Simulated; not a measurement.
# Run report: FeI2, single-point calculation (part 1 of 2)

- system: FeI2 (P-3m1, 3 atoms in the cell)
- method: DFT PBE+U, scalar-relativistic, plane waves, PAW, Ueff = 3 eV on Fe d, spin-polarised

The structure derives from an entry of the Crystallography Open Database. It belongs to a series of runs on one base structure; here: coarse mesh, to find the state of the open shells. Figures and captions count atoms from 1; the log counts them from 0 in places.

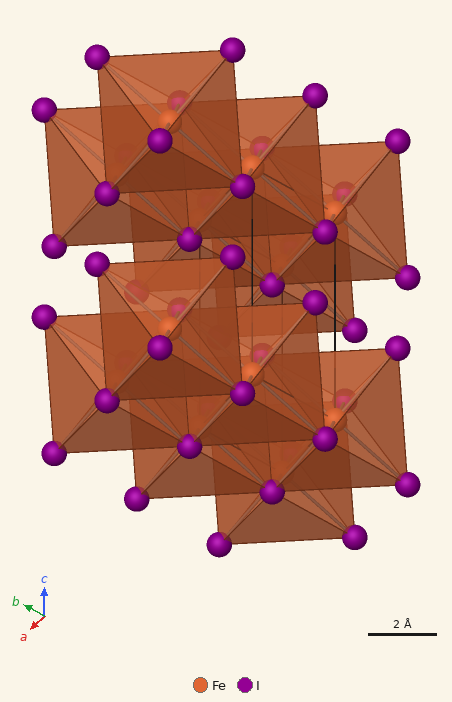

The input geometry (polyhedral view of the cell of the calculation, repeated 1 × 2 × 1, seen at an oblique angle; polyhedra are completed across the faces of the cell). An atom can appear more than once, as a periodic image.

### The input
```yaml
crystal:
  lattice:
    - [4.0399994571, 0.0, 0.0]
    - [-2.0199997286, 3.4987421612, 0.0]
    - [0.0, 0.0, 6.7500009966]
  atoms:
    - { symbol: Fe, position: [0.0, 0.0, 0.0], spin: 4.0 }
    - { symbol: I, position: [0.3333333333, 0.6666666667, 0.25] }
    - { symbol: I, position: [0.6666666667, 0.3333333333, 0.75] }
basis:
  ecutwfc: 420
  ecutrho_ratio: 4
kpoints:
  mp_grid: { grid: [4, 4, 2] }
hamiltonian:
  xc: pbe
  hubbard: { sites: [{ species: Fe, l: d, u_eff: 3.0 }] }
scf:
  occupations: { method: gaussian, width: 0.05 }
output:
  forces: true
  stress: true
  eigenvalues: true
  populations: true
  hubbard: { sites: [{ species: Fe, l: d }] }
magnetization:
  spin_polarized: true
```

Launch command:
```bash
dft run input.yaml --threads 4 --pin off --max-ram 9216MiB --backend cpu --events-out ev --progress --plain --runs-dir out
```

### What the program printed
```
Fe: projections on atomic orbitals take those of the free atom [Ne] 3s2 3p6 3d6 4s2, of charge +0.00 (hamiltonian.pseudopotentials.projection_atoms); the dataset's partial waves leave at most 1.1e-6 of an orbital's norm unspanned inside its sphere
I: projections on atomic orbitals take those of the free atom [Kr] 4d10 5s2 5p5, of charge +0.00 (hamiltonian.pseudopotentials.projection_atoms); the dataset's partial waves leave at most 9.4e-6 of an orbital's norm unspanned inside its sphere
Engine: dft, aarch64-unknown-linux-gnu
Pseudopotentials: kind: paw
Pseudopotential: Fe, paw, valence charge 16, recommended cutoff 420 eV (normal), Fe.paw
Pseudopotential: I, paw, valence charge 17, recommended cutoff 420 eV (normal), I.paw
Functional definition: PBE
  parameter kappa = 0.804
  parameter beta = 0.06672455060314922
  exchange = pbe_x(kappa = kappa, mu = beta*pi^2/3)
  correlation = pbe_c(beta = beta)
Crystal: 3 atoms, lattice volume = 95.411 Å³
Basis set: ecut = 420 eV, 1883 PW (Γ), exchange–correlation on 60×60×96 points (8 copies of the dense FFT grid, shifted against one another)
Bands: 33, of which v1, the nominal top of the filled ones, is band 25 counted from 1 (24 counted from 0)
Symmetry: 12 space group operations
Space group: P-3m1 (ITA 164), of the structure as read, at distance tolerance 4.6e-5 Å
Magnetic group: BNS 164.85 (UNI 1315), of the structure as read, at distance tolerance 4.6e-5 Å
k-points: 8 of 32
Non-local potential: Fe, projectors of the file, l = 0: 3, l = 1: 2, l = 2: 3, l = 3: 1
Non-local potential: I, projectors of the file, l = 0: 2, l = 1: 2, l = 2: 2, l = 3: 2
PAW form: soft (Blöchl's): semilocal exchange-correlation on the pseudo side does not see the compensation charge
PAW one-centre angular grid: Fe, 590 points (default); XC on 64 Gauss nodes
PAW one-centre angular grid: I, 590 points (default); XC on 64 Gauss nodes
Initial density: superposition of atomic densities (chi_scale 0.1, normalization cell, long waves kept (reshape's long-wave potential 0.11 eV rms))
Starting moments: Σ|m| = 4 μB on 1 of 3 sites
Initial wavefunctions: pseudopotential atomic-orbital guess
Functional: x = pbe(κ = 0.804, μ = 0.2195149727645171), c = pbe(β = 0.06672455060314922)
SCF iter   1: F=—  HF=-19509.549369 eV  |F-HF|=—  |Δ(HF+E_count)|=         —  Δρ=2.50e-1 (↑3.40e-2 ↓2.50e-1)  dr2=1.02e2  dr2_m=1.21e1  M=0.676 μB ∫|m|=1.042 μB  β_m=0.30  ethr=3.10e-3  ⟨swp⟩=7.8  Hψ=2418  notcnv=0  defer=3
preconditioner: auto → Resta (q_TF=auto, 2.450 Å⁻¹)  ε∞=4.2  [insulator: Δε(μ)=0.100 eV  Ē_g=10.036 eV  σ=0.050 eV  W_gap=0.83  n_scr=22 (ndim 8)  ℏωp=17.8 eV  f_vac=0.065  D(μ)=2.62/eV (n_scr^D=22)  ε∞_Penn≈4.2]
spin=Collinear: Resta preconditioning applied to the charge; magnetization (m = ρ↑ − ρ↓) channel mixes plain (no charge-response kernel on spin).
SCF iter   2: F=—  HF=-19510.409410 eV  |F-HF|=—  |Δ(HF+E_count)|=   8.60e-1  Δρ=1.30e-1 (↑7.91e-2 ↓1.30e-1)  dr2=3.48e1  dr2_m=9.45e-1  M=4.531 μB ∫|m|=4.548 μB  β_m=1.00  ethr=3.10e-3  ⟨swp⟩=4.8  Hψ=1382  notcnv=0  defer=45
preconditioner: auto → Kerker (q_TF=auto, 2.450 Å⁻¹)  [metal: Δε(μ)=0.039 eV  Ē_g=9.683 eV  σ=0.050 eV  W_gap=0.41  n_scr=22 (ndim 8)  ℏωp=17.8 eV  f_vac=0.052  D(μ)=3.62/eV (n_scr^D=34)]
spin=Collinear: Kerker preconditioning applied to the charge; magnetization (m = ρ↑ − ρ↓) channel mixes plain (no charge-response kernel on spin).
SCF iter   3: F=—  HF=-19505.196718 eV  |F-HF|=—  |Δ(HF+E_count)|=    5.21e0  Δρ=3.81e-2 (↑3.61e-2 ↓3.81e-2)  dr2=4.15e0  dr2_m=3.43e-2  M=4.000 μB ∫|m|=4.082 μB  β_m=0.30  ethr=3.10e-3  ⟨swp⟩=4.1  Hψ=1275  notcnv=0  defer=41
SCF iter   4: F=—  HF=-19504.693500 eV  |F-HF|=—  |Δ(HF+E_count)|=   5.03e-1  Δρ=1.24e-2 (↑8.83e-3 ↓1.24e-2)  dr2=1.52e-1  dr2_m=6.13e-2  M=4.000 μB ∫|m|=4.023 μB  β_m=0.30  ethr=3.10e-3  ⟨swp⟩=3.1  Hψ=1206  notcnv=0  defer=42
SCF iter   5: F=—  HF=-19504.864587 eV  |F-HF|=—  |Δ(HF+E_count)|=   1.71e-1  Δρ=1.31e-2 (↑9.42e-3 ↓1.31e-2)  dr2=2.63e-1  dr2_m=5.86e-2  M=4.000 μB ∫|m|=4.018 μB  β_m=0.30  ethr=3.04e-4  ⟨swp⟩=2.9  Hψ=968  notcnv=0  defer=33
SCF iter   6: F=—  HF=-19504.948568 eV  |F-HF|=—  |Δ(HF+E_count)|=   8.40e-2  Δρ=1.65e-2 (↑6.58e-3 ↓1.65e-2)  dr2=4.70e-2  dr2_m=1.01e-1  M=4.000 μB ∫|m|=4.027 μB  β_m=1.00  ethr=3.04e-4  ⟨swp⟩=2.9  Hψ=956  notcnv=0  defer=33
SCF iter   7: F=—  HF=-19505.209417 eV  |F-HF|=—  |Δ(HF+E_count)|=   2.61e-1  Δρ=1.38e-2 (↑5.20e-3 ↓1.38e-2)  dr2=7.78e-2  dr2_m=1.89e-2  M=4.000 μB ∫|m|=4.030 μB  β_m=0.30  ethr=9.39e-5  ⟨swp⟩=2.4  Hψ=1153  notcnv=0  defer=38
SCF iter   8: F=—  HF=-19505.441589 eV  |F-HF|=—  |Δ(HF+E_count)|=   2.32e-1  Δρ=8.49e-3 (↑3.14e-3 ↓8.49e-3)  dr2=5.14e-2  dr2_m=1.68e-2  M=4.000 μB ∫|m|=4.029 μB  β_m=1.00  ethr=9.39e-5  ⟨swp⟩=2.8  Hψ=1006  notcnv=0  defer=38
SCF iter   9: F=—  HF=-19505.617540 eV  |F-HF|=—  |Δ(HF+E_count)|=   1.76e-1  Δρ=8.30e-3 (↑8.30e-3 ↓7.90e-3)  dr2=1.05e-1  dr2_m=1.14e-3  M=4.000 μB ∫|m|=4.028 μB  β_m=1.00  ethr=9.39e-5  ⟨swp⟩=2.5  Hψ=1075  notcnv=0  defer=38
SCF iter  10: F=—  HF=-19505.656517 eV  |F-HF|=—  |Δ(HF+E_count)|=   3.90e-2  Δρ=3.86e-3 (↑3.86e-3 ↓3.12e-3)  dr2=9.52e-3  dr2_m=6.39e-4  M=4.000 μB ∫|m|=4.021 μB  β_m=0.30  ethr=9.39e-5  ⟨swp⟩=2.5  Hψ=989  notcnv=0  defer=38
SCF iter  11: F=—  HF=-19505.690377 eV  |F-HF|=—  |Δ(HF+E_count)|=   3.39e-2  Δρ=1.04e-3 (↑6.75e-4 ↓1.04e-3)  dr2=1.09e-3  dr2_m=2.40e-4  M=4.000 μB ∫|m|=4.020 μB  β_m=0.30  ethr=1.90e-5  ⟨swp⟩=2.0  Hψ=1105  notcnv=0  defer=42
Mixer restart at iter 11: flushing history
spin-set hold released at iteration 11 (site moments contracting): the magnetisation degrees of freedom join the quasi-Newton model from the next iteration; the mixer history was flushed
SCF iter  12: F=—  HF=-19505.712531 eV  |F-HF|=—  |Δ(HF+E_count)|=   2.22e-2  Δρ=7.99e-4 (↑5.03e-4 ↓7.99e-4)  dr2=6.88e-4  dr2_m=1.47e-4  M=4.000 μB ∫|m|=4.019 μB  β_m=0.65  ethr=2.18e-6  ⟨swp⟩=2.0  Hψ=725  notcnv=0  defer=42
SCF iter  13: F=—  HF=-19505.735898 eV  |F-HF|=—  |Δ(HF+E_count)|=   2.34e-2  Δρ=3.05e-4 (↑1.70e-4 ↓3.05e-4)  dr2=1.59e-4  dr2_m=1.03e-5  M=4.000 μB ∫|m|=4.016 μB  β_m=0.63  ethr=1.38e-6  ⟨swp⟩=2.2  Hψ=925  notcnv=0  defer=42
SCF iter  14: F=—  HF=-19505.735926 eV  |F-HF|=—  |Δ(HF+E_count)|=   2.74e-5  Δρ=1.50e-4 (↑1.50e-4 ↓1.22e-4)  dr2=7.08e-5  dr2_m=4.02e-6  M=4.000 μB ∫|m|=4.015 μB  β_m=0.72  ethr=3.19e-7  ⟨swp⟩=2.0  Hψ=968  notcnv=0  defer=44
SCF iter  15: F=—  HF=-19505.735964 eV  |F-HF|=—  |Δ(HF+E_count)|=   3.84e-5  Δρ=7.14e-5 (↑4.99e-5 ↓7.14e-5)  dr2=2.36e-5  dr2_m=1.00e-6  M=4.000 μB ∫|m|=4.015 μB  β_m=0.86  ethr=1.42e-7  ⟨swp⟩=2.0  Hψ=601  notcnv=0  defer=44
SCF iter  16: F=—  HF=-19505.735990 eV  |F-HF|=—  |Δ(HF+E_count)|=   2.57e-5  Δρ=3.33e-5 (↑2.53e-5 ↓3.33e-5)  dr2=8.78e-6  dr2_m=7.23e-8  M=4.000 μB ∫|m|=4.015 μB  β_m=0.93  ethr=4.71e-8  ⟨swp⟩=2.0  Hψ=623  notcnv=0  defer=44
SCF iter  17: F=—  HF=-19505.735997 eV  |F-HF|=—  |Δ(HF+E_count)|=   7.17e-6  Δρ=1.29e-5 (↑9.77e-6 ↓1.29e-5)  dr2=1.29e-6  dr2_m=1.98e-8  M=4.000 μB ∫|m|=4.015 μB  β_m=0.96  ethr=1.76e-8  ⟨swp⟩=2.0  Hψ=629  notcnv=0  defer=44
SCF iter  18: F=—  HF=-19505.735998 eV  |F-HF|=—  |Δ(HF+E_count)|=   8.10e-7  Δρ=7.63e-6 (↑4.66e-6 ↓7.63e-6)  dr2=1.97e-7  dr2_m=2.87e-9  M=4.000 μB ∫|m|=4.015 μB  β_m=0.98  ethr=2.59e-9  ⟨swp⟩=2.5  Hψ=743  notcnv=0  defer=44
SCF iter  19: F=-19505.735998 eV  HF=-19505.735998 eV  |F-HF|=7.33e-9  |Δ(HF+E_count)|=   9.42e-9  Δρ=3.03e-6 (↑1.66e-6 ↓3.03e-6)  dr2=2.32e-8  dr2_m=7.17e-10  M=4.000 μB ∫|m|=4.015 μB  ethr=2.00e-10  ⟨swp⟩=12.8  Hψ=2545  notcnv=0
SCF 1 converged in 19 iterations: F = -19505.735998 eV  dr2 = 2.32e-8
  greatest PAW one-centre occupation: 1.005 electrons in one spin orbital (limit 2), on the Fe atom at site 0 (counted from 0), in its partial waves of l = 1
Symmetry: 4 space group operations
k-points: 14 of 32
Initial density: read from a saved state, or passed on in memory by an earlier SCF of this step, an earlier step, the calling program or the single point that the run made first
Starting moments: Σ|m| = 4 μB on 1 of 3 sites; this step starts from the density that it was given
Initial wavefunctions: those read from a saved state, or passed on in memory by an earlier step or the calling program
iter 1 solved again at ethr=4.64e-11 eV; its pass at ethr=2.00e-6 eV (dr2=2.32e-8 eV) is discarded
SCF iter   1: F=—  HF=-19505.735998 eV  |F-HF|=—  |Δ(HF+E_count)|=         —  Δρ=3.03e-6 (↑1.66e-6 ↓3.03e-6)  dr2=2.32e-8  dr2_m=7.18e-10  M=4.000 μB ∫|m|=4.015 μB  ethr=4.64e-11  ⟨swp⟩=1.0  Hψ=4755  notcnv=0
preconditioner: auto → Resta (q_TF=auto, 2.450 Å⁻¹)  ε∞=4.3  [insulator: Δε(μ)=1.460 eV  Ē_g=9.880 eV  σ=0.050 eV  W_gap=1.00  n_scr=22 (ndim 8)  ℏωp=17.8 eV  f_vac=0.082  D(μ)=0.00/eV (n_scr^D=0)  ε∞_Penn≈4.3]
spin=Collinear: Resta preconditioning applied to the charge; magnetization (m = ρ↑ − ρ↓) channel mixes plain (no charge-response kernel on spin).
SCF iter   2: F=—  HF=-19505.745196 eV  |F-HF|=—  |Δ(HF+E_count)|=   9.20e-3  Δρ=1.08e-3 (↑1.08e-3 ↓4.34e-4)  dr2=6.60e-4  dr2_m=2.13e-4  M=4.000 μB ∫|m|=4.012 μB  ethr=2.00e-6  ⟨swp⟩=1.0  Hψ=4907  notcnv=0
SCF iter   3: F=—  HF=-19505.760835 eV  |F-HF|=—  |Δ(HF+E_count)|=   1.56e-2  Δρ=4.00e-4 (↑4.00e-4 ↓2.81e-4)  dr2=1.56e-4  dr2_m=3.33e-5  M=4.000 μB ∫|m|=4.010 μB  ethr=2.00e-6  ⟨swp⟩=1.0  Hψ=3200  notcnv=0
SCF iter   4: F=—  HF=-19505.761764 eV  |F-HF|=—  |Δ(HF+E_count)|=   9.28e-4  Δρ=4.37e-5 (↑3.19e-5 ↓4.37e-5)  dr2=1.96e-6  dr2_m=7.06e-7  M=4.000 μB ∫|m|=4.010 μB  ethr=4.39e-7  ⟨swp⟩=1.0  Hψ=2834  notcnv=0
SCF iter   5: F=—  HF=-19505.761773 eV  |F-HF|=—  |Δ(HF+E_count)|=   9.16e-6  Δρ=6.51e-6 (↑6.51e-6 ↓5.85e-6)  dr2=1.41e-7  dr2_m=6.48e-9  M=4.000 μB ∫|m|=4.011 μB  ethr=6.18e-9  ⟨swp⟩=1.0  Hψ=2676  notcnv=0
SCF iter   6: F=-19505.761773 eV  HF=-19505.761773 eV  |F-HF|=3.24e-9  |Δ(HF+E_count)|=   4.60e-8  Δρ=1.42e-6 (↑1.42e-6 ↓1.03e-6)  dr2=3.99e-9  dr2_m=2.08e-10  M=4.000 μB ∫|m|=4.011 μB  ethr=2.00e-10  ⟨swp⟩=1.0  Hψ=2660  notcnv=0
SCF iter   7: F=-19505.761773 eV  HF=-19505.761773 eV  |F-HF|=3.32e-9  |Δ(HF+E_count)|=  2.18e-11  Δρ=1.42e-6 (↑1.42e-6 ↓1.04e-6)  dr2=4.07e-9  dr2_m=2.08e-10  M=4.000 μB ∫|m|=4.011 μB  ethr=7.98e-12  ⟨swp⟩=1.0  Hψ=3304  notcnv=0
SCF 2 converged in 7 iterations: F = -19505.761773 eV  dr2 = 4.07e-9
  greatest PAW one-centre occupation: 1.004 electrons in one spin orbital (limit 2), on the Fe atom at site 0 (counted from 0), in its partial waves of l = 1
iter 1 solved again at ethr=8.14e-12 eV; its pass at ethr=3.10e-3 eV (dr2=4.07e-9 eV) is discarded
SCF iter   1: F=—  HF=-19505.761773 eV  |F-HF|=—  |Δ(HF+E_count)|=         —  Δρ=1.42e-6 (↑1.42e-6 ↓1.04e-6)  dr2=4.07e-9  dr2_m=2.08e-10  M=4.000 μB ∫|m|=4.011 μB  β_m=0.30  ethr=8.14e-12  ⟨swp⟩=3.4  Hψ=3911  notcnv=0
preconditioner: auto → Resta (q_TF=auto, 2.450 Å⁻¹)  ε∞=4.3  [insulator: Δε(μ)=1.461 eV  Ē_g=9.888 eV  σ=0.050 eV  W_gap=1.00  n_scr=22 (ndim 8)  ℏωp=17.8 eV  f_vac=0.082  D(μ)=0.00/eV (n_scr^D=0)  ε∞_Penn≈4.3]
spin=Collinear: Resta preconditioning applied to the charge; magnetization (m = ρ↑ − ρ↓) channel mixes plain (no charge-response kernel on spin).
SCF iter   2: F=-19505.761773 eV  HF=-19505.761773 eV  |F-HF|=8.19e-10  |Δ(HF+E_count)|=  8.80e-10  Δρ=8.43e-7 (↑8.43e-7 ↓6.02e-7)  dr2=1.26e-9  dr2_m=1.41e-10  M=4.000 μB ∫|m|=4.011 μB  ethr=8.14e-12  ⟨swp⟩=6.3  Hψ=2761  notcnv=0
SCF 3 converged in 2 iterations: F = -19505.761773 eV  dr2 = 1.26e-9
Symmetry: 2 space group operations
k-points: 20 of 32
iter 1 solved again at ethr=2.51e-12 eV; its pass at ethr=2.00e-6 eV (dr2=1.26e-9 eV) is discarded
```

Timing: the PBE+U single point behind this (3 atoms in its input) took 45 s of wall time on 4 threads of Arm Neoverse V2, with a peak memory of 0.66 GiB. The host was shared, so the time is rough. The program was a development build.
